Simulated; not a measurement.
# AlCo (Pm-3m): modes against uniaxial strain along [110]

Wanted: the shifts of the zone-centre modes of AlCo (Pm-3m) with strain.

Calculated with an electronic-structure code; DFT PBEsol, scalar-relativistic, plane waves, PAW; PAW set soft_1.

### Step 1. Starting point

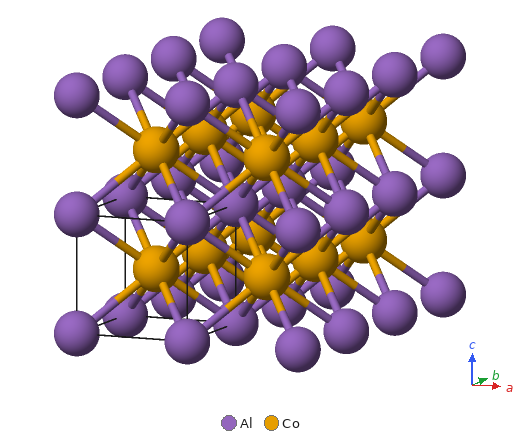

Start, viewed slightly off an axis; aluminium purple, cobalt orange. 2×3×2 cells are drawn. Some periodic images of atoms are drawn too.

### Step 2. Relaxation

Harmonic phonons are second derivatives at a point where the forces vanish, and they are wanted at zero stress, so atoms and cell are relaxed first.

Input file input.yaml:

```yaml
crystal:
  lattice:
    - [2.81940321, 0.0, 0.0]
    - [0.0, 2.81940321, 0.0]
    - [0.0, 0.0, 2.81940321]
  atoms:
    - { symbol: Al, position: [0.0, 0.0, 0.0] }
    - { symbol: Co, position: [0.5, 0.5, 0.5] }
kpoints:
  mp_grid: { grid: [14, 14, 14] }
hamiltonian:
  xc: pbesol
  pseudopotentials: { kind: paw, paw: { folder: soft_1 }, xc_functional: pbe }
scf:
  occupations: { method: gaussian, width: 0.1 }
output:
  forces: true
  stress: true
  eigenvalues: true
relax:
  adjacent_minimum: "off"
  f_tol: 0.005
  max_steps: 80
  cell: { stress_tol: 0.05 }
```

Started as:

```
> dft run input.yaml --threads 4 --pin off --max-ram 10240MiB --backend cpu --events-out ev --progress --plain --runs-dir out
```

Numbers of over 12 decimals in the logs are rounded to 6 here.

Output:

```text
Engine: dft, aarch64-unknown-linux-gnu
Pseudopotentials: kind: paw
Pseudopotential: Al, paw, valence charge 3, recommended cutoff 420 eV (normal), soft_1/Al.paw
Pseudopotential: Co, paw, valence charge 17, recommended cutoff 420 eV (normal), soft_1/Co.paw
Functional definition: PBEsol
  exchange = pbesol_x
  correlation = pbesol_c
Crystal: 2 atoms, lattice volume = 22.412 Å³
Basis set: ecut = 420 eV, 461 PW (Γ), exchange–correlation on 40×40×40 points (8 copies of the dense FFT grid, shifted against one another)
Bands: 14, of which v1, the nominal top of the filled ones, is band 10 counted from 1 (9 counted from 0)
Symmetry: 48 space group operations
Space group: Pm-3m (ITA 221), of the structure as read, at distance tolerance 2.8e-5 Å
k-points: 120 of 2744
Non-local potential: Al, projectors of the file, l = 0: 2, l = 1: 2, l = 2: 1
Non-local potential: Co, projectors of the file, l = 0: 3, l = 1: 2, l = 2: 3, l = 3: 1
PAW form: soft (Blöchl's): semilocal exchange-correlation on the pseudo side does not see the compensation charge
PAW frozen core: Al, regenerated for the run's functional, and the local potential with it (the file was generated under x = pbe(κ = 0.804, μ = 0.219515), c = pbe(β = 0.066725))
PAW frozen core: Co, regenerated for the run's functional, and the local potential with it (the file was generated under x = pbe(κ = 0.804, μ = 0.219515), c = pbe(β = 0.066725))
PAW one-centre angular grid: Al, 110 points (default); XC on 64 Gauss nodes
PAW one-centre angular grid: Co, 590 points (default); XC on 64 Gauss nodes
Initial density: superposition of atomic densities (chi_scale 0.1, normalization cell, long waves kept (reshape's long-wave potential 0.00 eV rms))
Initial wavefunctions: pseudopotential atomic-orbital guess
Functional: x = pbesol(κ = 0.804, μ = 0.123457), c = pbesol(β = 0.046)
SCF iter   1: F=—  HF=-5618.994097 eV  |F-HF|=—  |Δ(HF+E_count)|=         —  Δρ=6.93e-2  dr2=9.17e-1  ethr=3.10e-3  ⟨swp⟩=4.1  Hψ=7736  notcnv=0
preconditioner: auto → none  [metal: Δε(μ)=0.079 eV  Ē_g=8.725 eV  σ=0.100 eV  W_gap=0.41  n_scr=6 (ndim 8)  ℏωp=27.2 eV  f_vac=0.000  D(μ)=0.61/eV (n_scr^D=0)  sad-step TF]
SCF iter   2: F=—  HF=-5618.979806 eV  |F-HF|=—  |Δ(HF+E_count)|=   1.43e-2  Δρ=7.49e-2  dr2=1.10e0  ethr=3.10e-3  ⟨swp⟩=1.0  Hψ=2644  notcnv=0
SCF iter   3: F=—  HF=-5618.789151 eV  |F-HF|=—  |Δ(HF+E_count)|=   1.91e-1  Δρ=1.38e-2  dr2=3.69e-2  ethr=3.10e-3  ⟨swp⟩=2.2  Hψ=2317  notcnv=0
SCF iter   4: F=—  HF=-5618.782590 eV  |F-HF|=—  |Δ(HF+E_count)|=   6.56e-3  Δρ=5.56e-3  dr2=5.25e-3  ethr=1.85e-4  ⟨swp⟩=1.2  Hψ=2564  notcnv=0  defer=8
SCF iter   5: F=—  HF=-5618.781528 eV  |F-HF|=—  |Δ(HF+E_count)|=   1.06e-3  Δρ=6.92e-4  dr2=9.75e-5  ethr=2.63e-5  ⟨swp⟩=1.1  Hψ=1724  notcnv=0  defer=8
SCF iter   6: F=—  HF=-5618.781516 eV  |F-HF|=—  |Δ(HF+E_count)|=   1.15e-5  Δρ=6.15e-5  dr2=5.05e-7  ethr=4.87e-7  ⟨swp⟩=2.2  Hψ=2202  notcnv=0  defer=8
SCF iter   7: F=-5618.781516 eV  HF=-5618.781516 eV  |F-HF|=6.97e-9  |Δ(HF+E_count)|=   2.87e-7  Δρ=6.80e-6  dr2=7.51e-9  ethr=5.00e-10  ⟨swp⟩=5.6  Hψ=7733  notcnv=0
SCF 1 converged in 7 iterations: F = -5618.781516 eV  dr2 = 7.51e-9
  greatest PAW one-centre occupation: 1.001 electrons in one spin orbital (limit 2), on the Co atom at site 1 (counted from 0), in its partial waves of l = 1
relax step   1: F+E_penalty+E_count = -5618.78151591 eV  Δ(F+E_penalty+E_count) = +0.000e0 eV  max|allowed force component| = 8.848e-29 eV/Å  Δτ_max = 0.0000 Å  P = +0.625 GPa  Ω = 22.412 Å³  (7 SCF iters, dr2 threshold 1.00e-7 eV, accepted)
Crystal: 2 atoms, lattice volume = 22.451 Å³
Initial density: handed on by an earlier stage of this run
Initial wavefunctions: those handed on with the density
iter 1 solved again at ethr=1.51e-8 eV; its pass at ethr=3.10e-3 eV (dr2=3.03e-6 eV) is discarded
SCF iter   1: F=—  HF=-5618.781583 eV  |F-HF|=—  |Δ(HF+E_count)|=         —  Δρ=1.58e-4  dr2=3.81e-6  ethr=1.51e-8  ⟨swp⟩=2.0  Hψ=9605  notcnv=0
preconditioner: auto → none  [metal: Δε(μ)=0.071 eV  Ē_g=8.499 eV  σ=0.100 eV  W_gap=0.35  n_scr=6 (ndim 8)  ℏωp=27.1 eV  f_vac=0.000  D(μ)=0.67/eV (n_scr^D=6)]
SCF iter   2: F=—  HF=-5618.781610 eV  |F-HF|=—  |Δ(HF+E_count)|=   2.73e-5  Δρ=4.08e-5  dr2=2.38e-7  ethr=1.51e-8  ⟨swp⟩=1.3  Hψ=1819  notcnv=0
iter 3 did not close the SCF: its close was put off for the readings that it lacked (scf_convergence_deferred on its scf_iter line)
SCF iter   3: F=-5618.781610 eV  HF=-5618.781610 eV  |F-HF|=9.13e-9  |Δ(HF+E_count)|=   1.14e-7  Δρ=7.93e-6  dr2=8.70e-9  ethr=1.19e-9  ⟨swp⟩=2.0  Hψ=2339  notcnv=0
iter 4 did not close the SCF: its close was put off for the readings that it lacked (scf_convergence_deferred on its scf_iter line)
SCF iter   4: F=-5618.781610 eV  HF=-5618.781610 eV  |F-HF|=2.99e-10  |Δ(HF+E_count)|=   1.95e-9  Δρ=2.26e-6  dr2=6.21e-10  ethr=4.35e-11  ⟨swp⟩=2.4  Hψ=2566  notcnv=0
iter 5 did not close the SCF: its close was put off for the readings that it lacked (scf_convergence_deferred on its scf_iter line)
SCF iter   5: F=-5618.781610 eV  HF=-5618.781610 eV  |F-HF|=0.00e0  |Δ(HF+E_count)|=  2.91e-11  Δρ=7.47e-8  dr2=6.24e-13  ethr=3.10e-12  ⟨swp⟩=1.0  Hψ=1695  notcnv=0
SCF iter   6: F=-5618.781610 eV  HF=-5618.781610 eV  |F-HF|=0.00e0  |Δ(HF+E_count)|=    0.00e0  Δρ=6.45e-9  dr2=6.26e-15  ethr=1.00e-12  ⟨swp⟩=1.0  Hψ=3844  notcnv=0
SCF 2 converged in 6 iterations: F = -5618.781610 eV  dr2 = 6.26e-15
relax step   2: F+E_penalty+E_count = -5618.78160979 eV  Δ(F+E_penalty+E_count) = -9.387e-5 eV  max|allowed force component| = 2.284e-30 eV/Å  Δτ_max = 0.0000 Å  P = +0.277 GPa  Ω = 22.451 Å³  energy of the carried Pulay correction = -1.820e-5 eV  (6 SCF iters, dr2 threshold 2.00e-7 eV, accepted)
Crystal: 2 atoms, lattice volume = 22.483 Å³
iter 1 solved again at ethr=1.03e-8 eV; its pass at ethr=3.10e-3 eV (dr2=2.06e-6 eV) is discarded
SCF iter   1: F=—  HF=-5618.781595 eV  |F-HF|=—  |Δ(HF+E_count)|=         —  Δρ=1.30e-4  dr2=2.56e-6  ethr=1.03e-8  ⟨swp⟩=2.0  Hψ=9608  notcnv=0
preconditioner: auto → none  [metal: Δε(μ)=0.072 eV  Ē_g=8.488 eV  σ=0.100 eV  W_gap=0.36  n_scr=6 (ndim 8)  ℏωp=27.1 eV  f_vac=0.000  D(μ)=0.68/eV (n_scr^D=6)]
iter 2 did not close the SCF: its close was put off for the readings that it lacked (scf_convergence_deferred on its scf_iter line)
SCF iter   2: F=-5618.781623 eV  HF=-5618.781623 eV  |F-HF|=1.31e-7  |Δ(HF+E_count)|=   2.75e-5  Δρ=3.32e-5  dr2=1.54e-7  ethr=1.03e-8  ⟨swp⟩=1.5  Hψ=1932  notcnv=0
iter 3 did not close the SCF: its close was put off for the readings that it lacked (scf_convergence_deferred on its scf_iter line)
SCF iter   3: F=-5618.781623 eV  HF=-5618.781623 eV  |F-HF|=5.30e-9  |Δ(HF+E_count)|=   8.22e-8  Δρ=6.33e-6  dr2=5.36e-9  ethr=7.68e-10  ⟨swp⟩=2.0  Hψ=2371  notcnv=0
iter 4 did not close the SCF: its close was put off for the readings that it lacked (scf_convergence_deferred on its scf_iter line)
SCF iter   4: F=-5618.781623 eV  HF=-5618.781623 eV  |F-HF|=2.20e-10  |Δ(HF+E_count)|=   1.43e-9  Δρ=1.90e-6  dr2=4.43e-10  ethr=2.68e-11  ⟨swp⟩=2.2  Hψ=2532  notcnv=0
iter 5 did not close the SCF: its close was put off for the readings that it lacked (scf_convergence_deferred on its scf_iter line)
SCF iter   5: F=-5618.781623 eV  HF=-5618.781623 eV  |F-HF|=1.82e-12  |Δ(HF+E_count)|=  2.36e-11  Δρ=4.40e-8  dr2=2.08e-13  ethr=2.22e-12  ⟨swp⟩=1.1  Hψ=1701  notcnv=0
SCF iter   6: F=-5618.781623 eV  HF=-5618.781623 eV  |F-HF|=1.82e-12  |Δ(HF+E_count)|=  1.82e-12  Δρ=4.52e-9  dr2=2.76e-15  ethr=1.00e-12  ⟨swp⟩=1.0  Hψ=3842  notcnv=0
SCF 3 converged in 6 iterations: F = -5618.781623 eV  dr2 = 2.76e-15
relax step   3: F+E_penalty+E_count = -5618.78162289 eV  Δ(F+E_penalty+E_count) = -1.311e-5 eV  max|allowed force component| = 3.517e-30 eV/Å  Δτ_max = 0.0000 Å  P = +0.001 GPa  Ω = 22.483 Å³  energy of the carried Pulay correction = -3.272e-5 eV  (6 SCF iters, dr2 threshold 1.92e-7 eV, accepted)
Initial wavefunctions: pseudopotential atomic-orbital guess (no wavefunctions were taken with the density)
iter 1 solved again at ethr=1.39e-8 eV; its pass at ethr=3.10e-3 eV (dr2=2.78e-6 eV) is discarded
SCF iter   1: F=—  HF=-5618.781622 eV  |F-HF|=—  |Δ(HF+E_count)|=         —  Δρ=3.73e-6  dr2=1.08e-9  ethr=1.39e-8  ⟨swp⟩=3.0  Hψ=12738  notcnv=0
preconditioner: auto → none  [metal: Δε(μ)=0.071 eV  Ē_g=8.488 eV  σ=0.100 eV  W_gap=0.35  n_scr=6 (ndim 8)  ℏωp=27.1 eV  f_vac=0.000  D(μ)=0.68/eV (n_scr^D=6)]
SCF iter   2: F=—  HF=-5618.781648 eV  |F-HF|=—  |Δ(HF+E_count)|=   2.60e-5  Δρ=1.96e-6  dr2=1.93e-10  ethr=5.41e-12  ⟨swp⟩=2.0  Hψ=2911  notcnv=0
iter 3 did not close the SCF: its close was put off for the readings that it lacked (scf_convergence_deferred on its scf_iter line)
SCF iter   3: F=-5618.781648 eV  HF=-5618.781648 eV  |F-HF|=1.00e-11  |Δ(HF+E_count)|=  9.64e-11  Δρ=5.41e-7  dr2=1.37e-11  ethr=1.00e-12  ⟨swp⟩=2.8  Hψ=2442  notcnv=0
iter 4 did not close the SCF: its close was put off for the readings that it lacked (scf_convergence_deferred on its scf_iter line)
SCF iter   4: F=-5618.781648 eV  HF=-5618.781648 eV  |F-HF|=9.09e-13  |Δ(HF+E_count)|=  1.18e-11  Δρ=9.09e-8  dr2=7.82e-13  ethr=1.00e-12  ⟨swp⟩=1.0  Hψ=1680  notcnv=0
iter 5 did not close the SCF: its close was put off for the readings that it lacked (scf_convergence_deferred on its scf_iter line)
SCF iter   5: F=-5618.781648 eV  HF=-5618.781648 eV  |F-HF|=9.09e-13  |Δ(HF+E_count)|=    0.00e0  Δρ=2.56e-8  dr2=3.11e-14  ethr=1.00e-12  ⟨swp⟩=1.0  Hψ=1680  notcnv=0
iter 6 did not close the SCF: its close was put off for the readings that it lacked (scf_convergence_deferred on its scf_iter line)
SCF iter   6: F=-5618.781648 eV  HF=-5618.781648 eV  |F-HF|=9.09e-13  |Δ(HF+E_count)|=  1.82e-12  Δρ=2.99e-9  dr2=1.67e-15  ethr=1.00e-12  ⟨swp⟩=1.0  Hψ=1680  notcnv=0
SCF iter   7: F=-5618.781648 eV  HF=-5618.781648 eV  |F-HF|=0.00e0  |Δ(HF+E_count)|=  1.82e-12  Δρ=1.22e-9  dr2=2.59e-16  ethr=1.00e-12  ⟨swp⟩=1.9  Hψ=4242  notcnv=0
SCF 4 converged in 7 iterations: F = -5618.781648 eV  dr2 = 2.59e-16
relax step   4: F+E_penalty+E_count = -5618.78164758 eV  Δ(F+E_penalty+E_count) = -2.469e-5 eV  max|allowed force component| = 1.611e-30 eV/Å  Δτ_max = 0.0000 Å  P = +0.003 GPa  Ω = 22.483 Å³  stress off target by 2.76e-3 GPa  SCF on the basis re-selected at this cell (its energy is not comparable with the rows above)  (7 SCF iters)
basis re-selected at this cell: Δ(F+E_penalty+E_count) = -2.469e-5 eV, ΔP = +0.001 GPa vs the last step (what re-selecting the basis moved, of the pressure what is left beyond the Pulay correction that the steps carried, after the strain that the cell walked since its last selection, with what the two solves' SCF thresholds leave and, on support functions, any second-order correction that the steps lacked; it is no m [...]
SCF converged after 7 iterations
Free energy (F): -5618.781648 eV
Harris-Foulkes:  -5618.781648 eV  (|F-HF|=0.00e0)
Internal energy: -5618.778269 eV  (E = F + TS)
E sigma→0 (E₀):  -5618.779958 eV
Entropy (-TS):   -0.003378 eV (-1.689 meV/atom)
Fermi energy:    14.859799 eV
--- Per-component energies (eV) ---
  E_band       = -276.501093
  E_kinetic    = 323.195129
  E_local      = -3456.899922  (includes V_loc(G=0)·N_el)
  E_nonlocal   = 450.211349
  E_hartree    = 1562.408162
  E_xc         = -131.757735
  E_vxc        = -151.246165  (∫ρ·V_xc dr)
  E_paw        = -2000.614351  (= ΣΔE_a)
  E_vpaw       = -566.577810  (= ΣTr[D̂ρ^β])
  E_aug_tail   = 0.000002  (compensation charges beyond the density's cutoff)
  E_ewald      = -2365.528461
  E_core_change = 0.207559  (= ΣΔE_core)
  E_smearing   = -0.003378  (= −TS)
  E_closure    = 0.000000  (closes the sum)
  Σ components = -5618.781648   (vs F -5618.781648, Δ=0.00e0)
--- Forces (eV/Å), atoms counted from 1 ---
  atom   1  Al     0.00000000     0.00000000     0.00000000
  atom   2  Co    -0.00000000     0.00000000    -0.00000000
  max |Σ_I F_I| component: 3.09e-30 eV/Å
--- Stress (GPa, compression-positive) ---
        0.002764      -0.000000       0.000000
       -0.000000       0.002764      -0.000000
        0.000000      -0.000000       0.002764
  P = ⅓ Tr σ = 0.0028 GPa (0.028 kbar)
--- Band table (eV; the first three rows and the last of 120) ---
  k-point 0: bands = [... 6 lower, 11.7175, 14.0008, 14.0008, 14.0008, 20.9327, 20.9327, 20.9327, 23.6878]
  k-point 1: bands = [... 6 lower, 11.7456, 13.9456, 13.9456, 14.0066, 19.9976, 21.0711, 21.0711, 23.6711]
  k-point 2: bands = [... 6 lower, 11.8257, 13.7981, 13.7981, 14.0231, 18.4451, 21.4690, 21.4690, 23.6219]
  k-point 119: bands = [... 6 lower, 10.7711, 14.6321, 14.6321, 17.1810, 17.1810, 17.1810, 19.2478, 20.3834]
--- Relaxed structure (3 steps of the walk, 3 accepted, 1 SCFs on fresh bases) ---
  F+E_penalty+E_count = -5618.78164758 eV   max|allowed force component| = 1.611e-30 eV/Å   (the final SCF, on the basis selected at the relaxed cell)
  cell:  # Å, volume = 22.4832 Å³
    - [2.822406, 0, 0]
    - [0, 2.822406, 0]
    - [0.0, 0, 2.822406]
  atoms:
    - { symbol: Al, position: [0, 0, 0] }
    - { symbol: Co, position: [0.5, 0.5, 0.5] }
```

Elapsed: 3 s, on 4 threads of Arm Neoverse V1, shared host; peak memory 0.34 GiB; 10 s of CPU time.

This run has no spin polarisation, although Co can carry a moment.

The steps of the relaxation:

```tsv
step	energy less that of the first step (eV)	largest force component (eV/Å)	pressure (GPa)	volume (Å³)
1	0.0000	0.0000	0.62	22.41
2	-0.0001	0.0000	0.28	22.45
3	-0.0001	0.0000	0.00	22.48
4*	-0.0001	0.0000	0.00	22.48
```

Relaxation steps marked * repeat the geometry before them on a plane-wave basis chosen anew for their cell, so energy and pressure can jump there.

Forces are held to the 48 operations that the run works with; a distortion that breaks them can't arise in this run.

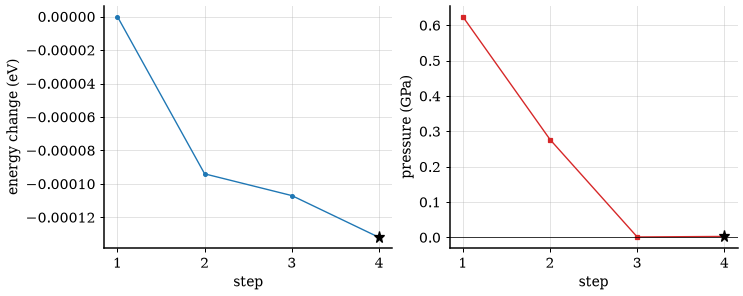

Energy and pressure along the relaxation. Stars mark steps on a basis chosen anew.

```tsv
conventional cell, symmetrised	before	after	change
a (Å)	2.819	2.822	+0.1 %
b (Å)	2.819	2.822	+0.1 %
c (Å)	2.819	2.822	+0.1 %
volume (Å³/atom)	11.21	11.24	+0.3 %
```

The relaxed structure:

```cif
data_structure
_symmetry_space_group_name_H-M 'P 1'
_symmetry_Int_Tables_number 1
_cell_length_a 2.8224
_cell_length_b 2.8224
_cell_length_c 2.8224
_cell_angle_alpha 90.000
_cell_angle_beta 90.000
_cell_angle_gamma 90.000
_cell_volume 22.48
loop_
_atom_site_label
_atom_site_type_symbol
_atom_site_fract_x
_atom_site_fract_y
_atom_site_fract_z
_atom_site_occupancy
Al1 Al 0.00000 0.00000 0.00000 1
Co2 Co 0.50000 0.50000 0.50000 1
```

This step gave:

```yaml
pressure: 0.002764 GPa
volume_per_atom: 11.24 Å³
gap_on_the_k_mesh: 0 eV
```

In this step the volume went from 11.21 to 11.24 Å³/atom.

### Step 3. Tight relaxation

Phonons need small forces and stress, so the relaxation is finished with tight tolerances on 16×16×16 k points.

input.yaml, the sections that differ from step 2:

```yaml
crystal:
  lattice:
    - [2.822406486, 0.0, 0.0]
    - [0.0, 2.822406486, 0.0]
    - [0.0, 0.0, 2.822406486]
  atoms:
    - { symbol: Al, position: [0.0, 0.0, 0.0] }
    - { symbol: Co, position: [0.5, 0.5, 0.5] }
kpoints:
  mp_grid: { grid: [16, 16, 16] }
scf:
  occupations: { method: methfessel_paxton, width: 0.2 }
relax:
  adjacent_minimum: "off"
  f_tol: 0.001
  max_steps: 60
  cell: { stress_tol: 0.01 }
# hamiltonian, output: as in step 2
```

Output:

```text
[...]
Crystal: 2 atoms, lattice volume = 22.483 Å³
Basis set: ecut = 420 eV, 461 PW (Γ), exchange–correlation on 40×40×40 points (8 copies of the dense FFT grid, shifted against one another)
Bands: 14, of which v1, the nominal top of the filled ones, is band 10 counted from 1 (9 counted from 0)
Symmetry: 48 space group operations
[...]
k-points: 165 of 4096
[...]
k-point 164: bands = [... 6 lower, 10.7726, 14.6327, 14.6327, 17.1846, 17.1846, 17.1846, 19.2535, 20.3869]
--- Relaxed structure (3 steps of the walk, 3 accepted, 1 SCFs on fresh bases) ---
[...]
cell:  # Å, volume = 22.4785 Å³
    - [2.822209, 0, 0]
    - [0, 2.822209, 0.0]
    - [0, 0.0, 2.822209]
  atoms:
    - { symbol: Al, position: [0, 0, 0] }
    - { symbol: Co, position: [0.5, 0.5, 0.5] }
[key lines of the parts left out:]
SCF converged after 5 iterations
Free energy (F): -5618.777913 eV
Fermi energy:    14.862561 eV
P = ⅓ Tr σ = 0.0005 GPa (0.005 kbar)
```

It took 3.5 s on 4 threads; peak memory 0.36 GiB.

Little changed from the start: no atom moved by 0.005 Å and no cell edge by 0.1 %.

Numbers from this step:

- pressure: 5.47e-4 GPa

The forces vanish by symmetry and the pressure is 0.001 GPa, within the tolerances set. The cell now holds 11.24 Å³/atom.

(Continued in part 2 of 2.)

[Logs are printed without paths, hosts, clocks, repeated set-up lines and the standing remarks that a program may print on its own settings, such as how far it seeks lower states.]

[Hosts, paths, dates, database ids (printed as entryN), source tags and the programs' standing remarks are cut or masked in the printed files.]
